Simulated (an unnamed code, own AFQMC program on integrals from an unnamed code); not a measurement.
# AlSiH (singlet): AFQMC on the coupled-cluster ladder, 6-31G

Aim: compute AlSiH (singlet) with auxiliary-field quantum Monte Carlo on the same integrals as coupled cluster, and set the energies side by side.

The runs use the unnamed code, Gaussian basis, and an in-house AFQMC program on its integrals; all values are calculated; 6-31G, frozen cores.

To be run: Full CI; CCSD(T) on RHF; PBE (unrestricted); Full CI; CCSDT(Q) on RHF; r2SCAN (unrestricted); CCSDTQ on RHF; PBE0 (unrestricted); B3LYP (unrestricted); CCSD(T) on RHF; CCSD(T) on RHF; PBE (unrestricted); wB97M-V (unrestricted); B2PLYP (unrestricted); r2SCAN (unrestricted); PBE0 (unrestricted); B3LYP (unrestricted); wB97M-V (unrestricted); B2PLYP (unrestricted); Phaseless AFQMC, CISD trial on RHF; UHF; CCSD(T) on UHF; Full CI in the symmetry of the determinant; CCSDT(Q) on UHF; CCSDTQ on UHF; Phaseless AFQMC, CISD trial on UHF; Phaseless AFQMC, single-determinant trial on UHF; Phaseless AFQMC, single-determinant trial on UHF.

5 further runs of the same task are left out: 5 that didn't finish.

### Step 1. What is computed

The geometry is a PBE0/def2-TZVP stationary point (not a proven minimum) of the parent state, kept for this charge and spin.

3 atoms, charge 0, spin multiplicity 1.

Atoms are counted from 1 here; the program's logs count them from 0.

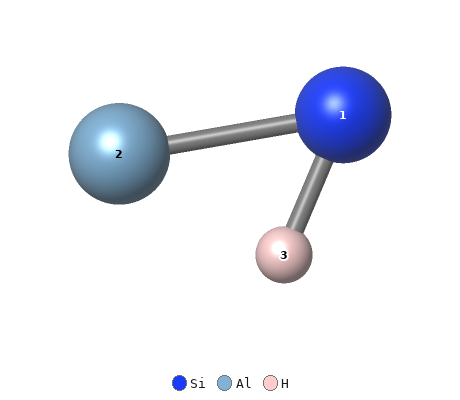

The geometry (silicon blue, aluminium light blue, hydrogen pink); atoms are numbered from 1 in the order of the file.

### Step 2. Full CI

in.yaml reads:

```yaml
crystal:
  periodic: [false, false, false]
  atoms:
    - {symbol: Si, position_ang: [0.000000, -0.035961, 1.165412]}
    - {symbol: Al, position_ang: [0.000000, -0.011793, -1.224879]}
    - {symbol: H, position_ang: [0.000000, 1.317723, 0.315431]}
basis:
  gaussian: {orbitals: 6-31G}
correlation: {method: fci, electrons: outside_noble_gas}
```

Launch:

```
$ dft run in.yaml --threads 1 --pin off --events-out ev --progress --plain --max-ram 24576MiB --backend cuda --devices 0, --max-vram 18GiB
```

Log, shortened:

```text
Functional definition: HF
  name "HF"
  cite "Fock, Z. Phys. 61, 126 (1930) doi:10.1007/BF01340294"
  parent pbe
[...]
566 factors; integrals over basis functions are off by at most 1.2e-7 eV
[...]
mean field -14455.89058280 eV, -531.2441803632 hartree, gradient 8.5e-8 eV, S^2 0.000000; 6 other end points of the search recorded, 0 dependent functions left out; unrestricted orbitals would lower it
determinant -14455.89058280 eV, -531.2441803632 hartree, with singles and doubles -14458.52062373 eV, -531.3408325847 hartree
determinant -14455.51204969 eV, -531.2302695281 hartree, with singles and doubles -14458.83310547 eV, -531.3523160770 hartree
determinant -14455.89058280 eV, -531.2441803632 hartree, with singles and doubles -14458.53772970 eV, -531.3414612177 hartree
determinant -14455.51204969 eV, -531.2302695281 hartree, with singles and doubles -14458.83647293 eV, -531.3524398288 hartree
10 core orbitals not correlated: weight in the atoms' cores, before any rotation towards them, 1.000 or more for the frozen orbitals, at most 0.000 for the correlated occupied ones
reference -14455.89058280 eV, -531.2441803632 hartree; 4, 4 occupied and 14, 14 virtual orbitals, 566 factors
state -14459.03577715 eV, -531.3597641238 hartree
10 core orbitals not correlated: weight in the atoms' cores, before any rotation towards them, 1.000 or more for the frozen orbitals, at most 0.000 for the correlated occupied ones
state -14459.03898583 eV, -531.3598820405 hartree
Total energy: -14459.03898583 eV, -531.3598820405 hartree
```

It took 6 s on 1 × NVIDIA H100 80GB HBM3 with 1 thread of AMD EPYC 7R13 (Zen 3), shared host; peak host memory 1.6 GiB.

From the report: 4,682,448 determinants, symmetry A'.

### Step 3. CCSD(T) on RHF

Changes to in.yaml since step 2:

```diff
@@ -8,2 +8,3 @@
   gaussian: {orbitals: 6-31G}
-correlation: {method: fci, electrons: outside_noble_gas}
+magnetization: {spin_polarized: false}
+correlation: {method: ccsd_t, electrons: outside_noble_gas, hamiltonian_folder: ham}
```

Same command.

Log, shortened:

```text
Functional definition: HF
  name "HF"
  cite "Fock, Z. Phys. 61, 126 (1930) doi:10.1007/BF01340294"
  parent pbe
[...]
310 factors; integrals over basis functions are off by at most 2.1e-4 eV
[...]
mean field -14455.89054242 eV, -531.2441788794 hartree, gradient 7.2e-8 eV, S^2 0.000000; 7 other end points of the search recorded, 0 dependent functions left out; unrestricted orbitals would lower it
[...]
10 core orbitals not correlated: weight in the atoms' cores, before any rotation towards them, 1.000 or more for the frozen orbitals, at most 0.000 for the correlated occupied ones
reference -14455.51197970 eV, -531.2302669562 hartree; 4, 4 occupied and 14, 14 virtual orbitals, 310 factors
second order -2.53133137 eV of doubles, -0.00000000 eV of singles
cycle   1  -3.32441282 eV  change    1.9e-6 eV  update   2.6e-6
perturbative correction -0.14997140 eV, -0.0055113473 hartree
Total energy: -14458.98636392 eV, -531.3579482212 hartree
```

It took 3.8 s on 1 × NVIDIA H100 80GB HBM3 with 1 thread of AMD EPYC 7R13 (Zen 3), shared host; peak host memory 1.6 GiB.

From the report: correlation -3.4744 eV; T1 0.051; largest double amplitude 0.16.

This run also writes the integrals to the folder ham.

### Step 4. PBE (unrestricted)

Changes to in.yaml since step 3:

```diff
@@ -8,3 +8,4 @@
   gaussian: {orbitals: 6-31G}
-magnetization: {spin_polarized: false}
-correlation: {method: ccsd_t, electrons: outside_noble_gas, hamiltonian_folder: ham}
+magnetization: {spin_polarized: true, initial_magnetization: 0}
+hamiltonian: {xc: {name: PBE}}
+output: {orbitals: {seedname: orbitals}}
```

Launch:

```
$ dft run in.yaml --threads 1 --pin off --events-out ev --progress --plain --max-ram 8192MiB --backend cpu
```

Log, shortened:

```text
Functional definition: PBE
  name "PBE"
  cite "Perdew, Burke & Ernzerhof, Phys. Rev. Lett. 77, 3865 (1996) doi:10.1103/PhysRevLett.77.3865"
  parent pbe
[...]
310 factors; integrals over basis functions are off by at most 2.1e-4 eV
[...]
mean field -14478.74435362 eV, -532.0840409499 hartree, gradient 1.5e-6 eV, S^2 1.006331; 11 other end points of the search recorded, 0 dependent functions left out
reference -14478.74438481 eV, -532.0840420963 hartree; 14, 14 occupied and 14, 14 virtual orbitals, 310 factors
Total energy: -14478.74438481 eV, -532.0840420963 hartree
```

It took 3.9 s on 1 thread of AMD EPYC 7R13 (Zen 3), shared host; peak memory 1.6 GiB.

From the report: ⟨S²⟩ of the determinant 1.006 (pure singlet: 0.00). The determinant is far from a pure spin state, so its energy mixes those of several spin states (harmless only where they are near-degenerate, as at dissociation).

### Step 5. Full CI

in.yaml reads:

```yaml
hamiltonian:
  integrals:
    folder: ../ham
correlation: {method: fci}
```

Launch:

```
$ dft run in.yaml --threads 1 --pin off --events-out ev --progress --plain --max-ram 24576MiB --backend cuda --devices 0, --max-vram 18GiB
```

Log:

```text
Functional definition: HF
  name "HF"
  cite "Fock, Z. Phys. 61, 126 (1930) doi:10.1007/BF01340294"
  parent pbe
  exchange = exact_x
  correlation = 0
reference -14455.51197970 eV, -531.2302669562 hartree; 4, 4 occupied and 14, 14 virtual orbitals, 310 factors
state -14459.03890717 eV, -531.3598791500 hartree
Total energy: -14459.03890717 eV, -531.3598791500 hartree
```

It took 2.9 s on 1 × NVIDIA H100 80GB HBM3 with 1 thread of AMD EPYC 7R13 (Zen 3), shared host; peak host memory 1.6 GiB.

From the report: 4,682,448 determinants.

### Step 6. CCSDT(Q) on RHF

in.yaml reads:

```yaml
crystal:
  periodic: [false, false, false]
  atoms:
    - {symbol: Si, position_ang: [0.000000, -0.035961, 1.165412]}
    - {symbol: Al, position_ang: [0.000000, -0.011793, -1.224879]}
    - {symbol: H, position_ang: [0.000000, 1.317723, 0.315431]}
basis:
  gaussian: {orbitals: 6-31G}
magnetization: {spin_polarized: false}
correlation: {method: ccsdt_q, electrons: outside_noble_gas}
```

Same command.

Log, shortened:

```text
Functional definition: HF
  name "HF"
  cite "Fock, Z. Phys. 61, 126 (1930) doi:10.1007/BF01340294"
  parent pbe
[...]
566 factors; integrals over basis functions are off by at most 1.2e-7 eV
[...]
mean field -14455.89058280 eV, -531.2441803632 hartree, gradient 8.5e-8 eV, S^2 0.000000; 7 other end points of the search recorded, 0 dependent functions left out; unrestricted orbitals would lower it
[...]
reference -14455.51204969 eV, -531.2302695281 hartree; 4, 4 occupied and 14, 14 virtual orbitals, 566 factors
second order -2.53137570 eV of doubles, -0.00000000 eV of singles
cycle   1  -2.92893738 eV  change   -4.0e-1 eV  update   1.3e-1
[...]
cycle  22  -3.49871533 eV  change   -1.6e-7 eV  update   3.1e-7
perturbative correction -0.02515746 eV, -0.0009245197 hartree
Total energy: -14459.03592249 eV, -531.3597694648 hartree
```

Run time: 5.5 s. Hardware: 1 × NVIDIA H100 80GB HBM3 with 1 thread of AMD EPYC 7R13 (Zen 3), shared host; peak host memory 1.6 GiB.

From the report: correlation -3.5239 eV; T1 0.051; largest double amplitude 0.20.

### Step 7. r2SCAN (unrestricted)

Changes to in.yaml since step 6:

```diff
@@ -8,3 +8,3 @@
   gaussian: {orbitals: 6-31G}
-magnetization: {spin_polarized: false}
-correlation: {method: ccsdt_q, electrons: outside_noble_gas}
+magnetization: {spin_polarized: true, initial_magnetization: 0}
+hamiltonian: {xc: {name: r2SCAN}}
```

Launch:

```
$ dft run in.yaml --threads 1 --pin off --events-out ev --progress --plain --max-ram 8192MiB --backend cpu
```

Log, shortened:

```text
Functional definition: r2SCAN
  name "r2SCAN"
  cite "Furness, Kaplan, Ning, Perdew & Sun, J. Phys. Chem. Lett. 11, 8208 (2020) doi:10.1021/acs.jpclett.0c02405"
  cite "Furness, Kaplan, Ning, Perdew & Sun, J. Phys. Chem. Lett. 11, 9248 (2020) doi:10.1021/acs.jpclett.0c03077"
  parent r2scan
[...]
310 factors; integrals over basis functions are off by at most 2.1e-4 eV
[...]
mean field -14484.84298692 eV, -532.3081615901 hartree, gradient 8.0e-6 eV, S^2 1.013825; 10 other end points of the search recorded, 0 dependent functions left out
reference -14484.84300010 eV, -532.3081620746 hartree; 14, 14 occupied and 14, 14 virtual orbitals, 310 factors
Total energy: -14484.84300010 eV, -532.3081620746 hartree
```

It took 10 s on 1 thread of AMD EPYC 7R13 (Zen 3), shared host; peak memory 1.6 GiB.

From the report: ⟨S²⟩ of the determinant 1.014 (pure singlet: 0.00). The determinant is far from a pure spin state, so its energy mixes those of several spin states (harmless only where they are near-degenerate, as at dissociation).

### Step 8. CCSDTQ on RHF

Changes to in.yaml since step 7:

```diff
@@ -8,3 +8,3 @@
   gaussian: {orbitals: 6-31G}
-magnetization: {spin_polarized: true, initial_magnetization: 0}
-hamiltonian: {xc: {name: r2SCAN}}
+magnetization: {spin_polarized: false}
+correlation: {method: ccsdtq, electrons: outside_noble_gas}
```

Launch:

```
$ dft run in.yaml --threads 1 --pin off --events-out ev --progress --plain --max-ram 24576MiB --backend cuda --devices 0, --max-vram 18GiB
```

Log, shortened:

```text
Functional definition: HF
  name "HF"
  cite "Fock, Z. Phys. 61, 126 (1930) doi:10.1007/BF01340294"
  parent pbe
[...]
566 factors; integrals over basis functions are off by at most 1.2e-7 eV
[...]
mean field -14455.89058280 eV, -531.2441803632 hartree, gradient 8.5e-8 eV, S^2 0.000000; 7 other end points of the search recorded, 0 dependent functions left out; unrestricted orbitals would lower it
[...]
10 core orbitals not correlated: weight in the atoms' cores, before any rotation towards them, 1.000 or more for the frozen orbitals, at most 0.000 for the correlated occupied ones
reference -14455.51204969 eV, -531.2302695281 hartree; 4, 4 occupied and 14, 14 virtual orbitals, 566 factors
second order -2.53137570 eV of doubles, -0.00000000 eV of singles
cycle   1  -2.92893787 eV  change   -4.0e-1 eV  update   1.3e-1
[...]
cycle  27  -3.52471141 eV  change   -4.3e-7 eV  update   6.1e-7
Total energy: -14459.03676110 eV, -531.3598002833 hartree
```

Wall time 4.2 s (1 × NVIDIA H100 80GB HBM3 with 1 thread of AMD EPYC 7R13 (Zen 3), shared host); peak host memory 1.6 GiB.

From the report: correlation -3.5247 eV; T1 0.051; largest double amplitude 0.24.

### Step 9. PBE0 (unrestricted)

Changes to in.yaml since step 8:

```diff
@@ -8,3 +8,4 @@
   gaussian: {orbitals: 6-31G}
-magnetization: {spin_polarized: false}
-correlation: {method: ccsdtq, electrons: outside_noble_gas}
+magnetization: {spin_polarized: true, initial_magnetization: 0}
+hamiltonian: {xc: {name: PBE0}}
+output: {orbitals: {seedname: orbitals}}
```

Launch:

```
$ dft run in.yaml --threads 1 --pin off --events-out ev --progress --plain --max-ram 8192MiB --backend cpu
```

Log, shortened:

```text
Functional definition: PBE0
  name "PBE0"
  cite "Adamo & Barone, J. Chem. Phys. 110, 6158 (1999) doi:10.1063/1.478522"
  cite "Perdew, Burke & Ernzerhof, Phys. Rev. Lett. 77, 3865 (1996) doi:10.1103/PhysRevLett.77.3865"
  parent pbe
[...]
310 factors; integrals over basis functions are off by at most 2.1e-4 eV
[...]
mean field -14479.95567789 eV, -532.1285562959 hartree, gradient 5.5e-6 eV, S^2 1.012617; 4 other end points of the search recorded, 0 dependent functions left out
reference -14479.95570144 eV, -532.1285571614 hartree; 14, 14 occupied and 14, 14 virtual orbitals, 310 factors
Total energy: -14479.95570144 eV, -532.1285571614 hartree
```

It took 3.2 s on 1 thread of AMD EPYC 7R13 (Zen 3), shared host; peak memory 1.6 GiB.

From the report: ⟨S²⟩ of the determinant 1.013 (pure singlet: 0.00). The determinant is far from a pure spin state, so its energy mixes those of several spin states (harmless only where they are near-degenerate, as at dissociation).

### Step 10. B3LYP (unrestricted)

Changes to in.yaml since step 9:

```diff
@@ -9,3 +9,2 @@
 magnetization: {spin_polarized: true, initial_magnetization: 0}
-hamiltonian: {xc: {name: PBE0}}
-output: {orbitals: {seedname: orbitals}}
+hamiltonian: {xc: {name: B3LYP}}
```

Same command.

Log, shortened:

```text
Functional definition: B3LYP
  name "B3LYP"
  cite "Stephens, Devlin, Chabalowski & Frisch, J. Phys. Chem. 98, 11623 (1994) doi:10.1021/j100096a001"
  cite "Becke, Phys. Rev. A 38, 3098 (1988) doi:10.1103/PhysRevA.38.3098"
  cite "Lee, Yang & Parr, Phys. Rev. B 37, 785 (1988) doi:10.1103/PhysRevB.37.785"
  cite "Vosko, Wilk & Nusair, Can. J. Phys. 58, 1200 (1980) doi:10.1139/p80-159"
[...]
310 factors; integrals over basis functions are off by at most 2.1e-4 eV
[...]
mean field -14487.49251418 eV, -532.4055299209 hartree, gradient 8.5e-6 eV, S^2 1.008341; 8 other end points of the search recorded, 0 dependent functions left out
reference -14487.49270300 eV, -532.4055368601 hartree; 14, 14 occupied and 14, 14 virtual orbitals, 310 factors
Total energy: -14487.49270300 eV, -532.4055368601 hartree
```

Wall time 3.8 s (1 thread of AMD EPYC 7R13 (Zen 3), shared host); peak memory 1.6 GiB.

From the report: ⟨S²⟩ of the determinant 1.008 (pure singlet: 0.00). The determinant is far from a pure spin state, so its energy mixes those of several spin states (harmless only where they are near-degenerate, as at dissociation).

### Step 11. CCSD(T) on RHF

Changes to in.yaml since step 10:

```diff
@@ -7,4 +7,4 @@
 basis:
-  gaussian: {orbitals: 6-31G}
-magnetization: {spin_polarized: true, initial_magnetization: 0}
-hamiltonian: {xc: {name: B3LYP}}
+  gaussian: {orbitals: def2-TZVPP}
+magnetization: {spin_polarized: false}
+correlation: {method: ccsd_t, electrons: outside_noble_gas}
```

Launch:

```
$ dft run in.yaml --threads 1 --pin off --events-out ev --progress --plain --max-ram 24576MiB --backend cuda --devices 0, --max-vram 18GiB
```

Log, shortened:

```text
Functional definition: HF
  name "HF"
  cite "Fock, Z. Phys. 61, 126 (1930) doi:10.1007/BF01340294"
  parent pbe
[...]
583 factors; integrals over basis functions are off by at most 1.1e-3 eV
[...]
mean field -14458.04138896 eV, -531.3232210319 hartree, gradient 7.9e-9 eV, S^2 0.000000; 7 other end points of the search recorded, 0 dependent functions left out; unrestricted orbitals would lower it
[...]
10 core orbitals not correlated: weight in the atoms' cores, before any rotation towards them, 1.000 or more for the frozen orbitals, at most 0.000 for the correlated occupied ones
reference -14457.59467702 eV, -531.3068046707 hartree; 4, 4 occupied and 84, 84 virtual orbitals, 583 factors
second order -4.88382264 eV of doubles, -0.00000000 eV of singles
cycle   1  -5.68626618 eV  change   -1.9e-6 eV  update   1.8e-6
perturbative correction -0.41473069 eV, -0.0152410718 hartree
Total energy: -14463.69567389 eV, -531.5310121704 hartree
```

It took 4.7 s on 1 × NVIDIA H100 80GB HBM3 with 1 thread of AMD EPYC 7R13 (Zen 3), shared host; peak host memory 1.6 GiB.

From the report: correlation -6.1010 eV; T1 0.039; largest double amplitude 0.14.

### Step 12. CCSD(T) on RHF

Changes to in.yaml since step 11:

```diff
@@ -7,3 +7,3 @@
 basis:
-  gaussian: {orbitals: def2-TZVPP}
+  gaussian: {orbitals: "def2-QZVPP.json"}
 magnetization: {spin_polarized: false}
```

Launched as before.

Log, shortened:

```text
Functional definition: HF
  name "HF"
  cite "Fock, Z. Phys. 61, 126 (1930) doi:10.1007/BF01340294"
  parent pbe
[...]
996 factors; integrals over basis functions are off by at most 1.1e-3 eV
[...]
mean field -14458.44622840 eV, -531.3380986070 hartree, gradient 1.3e-6 eV, S^2 0.000000; 7 other end points of the search recorded, 0 dependent functions left out; unrestricted orbitals would lower it
[...]
10 core orbitals not correlated: weight in the atoms' cores, before any rotation towards them, 1.000 or more for the frozen orbitals, at most 0.000 for the correlated occupied ones
reference -14457.99090460 eV, -531.3213657658 hartree; 4, 4 occupied and 156, 156 virtual orbitals, 996 factors
second order -5.20121358 eV of doubles, -0.00000000 eV of singles
cycle   1  -5.89290670 eV  change   -2.5e-6 eV  update   2.4e-6
perturbative correction -0.45140856 eV, -0.0165889586 hartree
Total energy: -14464.33521986 eV, -531.5545150513 hartree
```

It took 4.7 s on 1 × NVIDIA H100 80GB HBM3 with 1 thread of AMD EPYC 7R13 (Zen 3), shared host; peak host memory 1.6 GiB.

From the report: correlation -6.3443 eV; T1 0.040; largest double amplitude 0.14.

### Step 13. PBE (unrestricted)

in.yaml reads:

```yaml
crystal:
  periodic: [false, false, false]
  atoms:
    - {symbol: Si, position_ang: [0.000000, -0.035961, 1.165412]}
    - {symbol: Al, position_ang: [0.000000, -0.011793, -1.224879]}
    - {symbol: H, position_ang: [0.000000, 1.317723, 0.315431]}
basis:
  gaussian: {orbitals: def2-TZVP}
magnetization: {spin_polarized: true, initial_magnetization: 0}
hamiltonian: {xc: {name: PBE}}
output: {orbitals: {seedname: orbitals}}
```

Launch:

```
$ dft run in.yaml --threads 1 --pin off --events-out ev --progress --plain --max-ram 8192MiB --backend cpu
```

Log, shortened:

```text
Functional definition: PBE
  name "PBE"
  cite "Perdew, Burke & Ernzerhof, Phys. Rev. Lett. 77, 3865 (1996) doi:10.1103/PhysRevLett.77.3865"
  parent pbe
[...]
555 factors; their error is unknown
[...]
mean field -14480.75913894 eV, -532.1580829450 hartree, gradient 9.7e-6 eV, S^2 1.016724; 11 other end points of the search recorded, 0 dependent functions left out
reference -14480.75917000 eV, -532.1580840863 hartree; 14, 14 occupied and 66, 66 virtual orbitals, 555 factors
Total energy: -14480.75917000 eV, -532.1580840863 hartree
```

Run time: 10 s. Hardware: 1 thread of AMD EPYC 7R13 (Zen 3), shared host; peak memory 1.6 GiB.

From the report: ⟨S²⟩ of the determinant 1.017 (pure singlet: 0.00). The determinant is far from a pure spin state, so its energy mixes those of several spin states (harmless only where they are near-degenerate, as at dissociation).

### Step 14. wB97M-V (unrestricted)

Changes to in.yaml since step 13:

```diff
@@ -7,5 +7,5 @@
 basis:
-  gaussian: {orbitals: def2-TZVP}
+  gaussian: {orbitals: 6-31G}
 magnetization: {spin_polarized: true, initial_magnetization: 0}
-hamiltonian: {xc: {name: PBE}}
+hamiltonian: {xc: {name: wB97M-V}}
 output: {orbitals: {seedname: orbitals}}
```

Same command.

Log, shortened:

```text
Functional definition: wB97M-V
  name "wB97M-V"
  cite "Mardirossian & Head-Gordon, J. Chem. Phys. 144, 214110 (2016) doi:10.1063/1.4952647"
  cite "Becke, J. Chem. Phys. 107, 8554 (1997) doi:10.1063/1.475007"
  cite "Vydrov & Van Voorhis, J. Chem. Phys. 133, 244103 (2010) doi:10.1063/1.3521275"
  # Of w^i u^j: cxij and so on, Table III.
[...]
  gx(w, u) = 1 - cx + cx01*u + cx10*w
[...]
310 factors; integrals over basis functions are off by at most 2.1e-4 eV
146 factors; integrals over basis functions are off by at most 6.5e-6 eV
[...]
mean field -14485.21201830 eV, -532.3217232432 hartree, gradient 1.9e-6 eV, S^2 1.007345; 7 other end points of the search recorded, 0 dependent functions left out
reference -14485.21205226 eV, -532.3217244913 hartree; 14, 14 occupied and 14, 14 virtual orbitals, 310 factors
Total energy: -14485.21205226 eV, -532.3217244913 hartree
```

It took 17 s on 1 thread of AMD EPYC 7R13 (Zen 3), shared host; peak memory 1.6 GiB.

From the report: ⟨S²⟩ of the determinant 1.007 (pure singlet: 0.00). The determinant is far from a pure spin state, so its energy mixes those of several spin states (harmless only where they are near-degenerate, as at dissociation).

### Step 15. B2PLYP (unrestricted)

Changes to in.yaml since step 14:

```diff
@@ -9,3 +9,3 @@
 magnetization: {spin_polarized: true, initial_magnetization: 0}
-hamiltonian: {xc: {name: wB97M-V}}
-output: {orbitals: {seedname: orbitals}}
+hamiltonian: {xc: {name: B2PLYP}}
+correlation: {electrons: outside_noble_gas}
```

The command is unchanged.

Log, shortened:

```text
Functional definition: B2PLYP
  name "B2PLYP"
  cite "Grimme, J. Chem. Phys. 124, 034108 (2006) doi:10.1063/1.2148954"
  cite "Becke, Phys. Rev. A 38, 3098 (1988) doi:10.1103/PhysRevA.38.3098"
  cite "Lee, Yang & Parr, Phys. Rev. B 37, 785 (1988) doi:10.1103/PhysRevB.37.785"
[...]
310 factors; integrals over basis functions are off by at most 2.1e-4 eV
[...]
mean field -14478.31867717 eV, -532.0683976291 hartree, gradient 2.0e-6 eV, S^2 1.020269; 9 other end points of the search recorded, 0 dependent functions left out
10 core orbitals not correlated: weight in the atoms' cores, before any rotation towards them, 1.000 or more for the frozen orbitals, at most 0.000 for the correlated occupied ones
reference -14478.31879682 eV, -532.0684020263 hartree; 4, 4 occupied and 14, 14 virtual orbitals, 310 factors
second order -2.47483989 eV of doubles, -0.00000000 eV of singles
Total energy: -14478.98700359 eV, -532.0929581722 hartree
```

Run time: 4.8 s. Hardware: 1 thread of AMD EPYC 7R13 (Zen 3), shared host; peak memory 1.6 GiB.

From the report: ⟨S²⟩ of the determinant 1.020 (pure singlet: 0.00). The determinant is far from a pure spin state, so its energy mixes those of several spin states (harmless only where they are near-degenerate, as at dissociation).

[end of part 1 of 3]
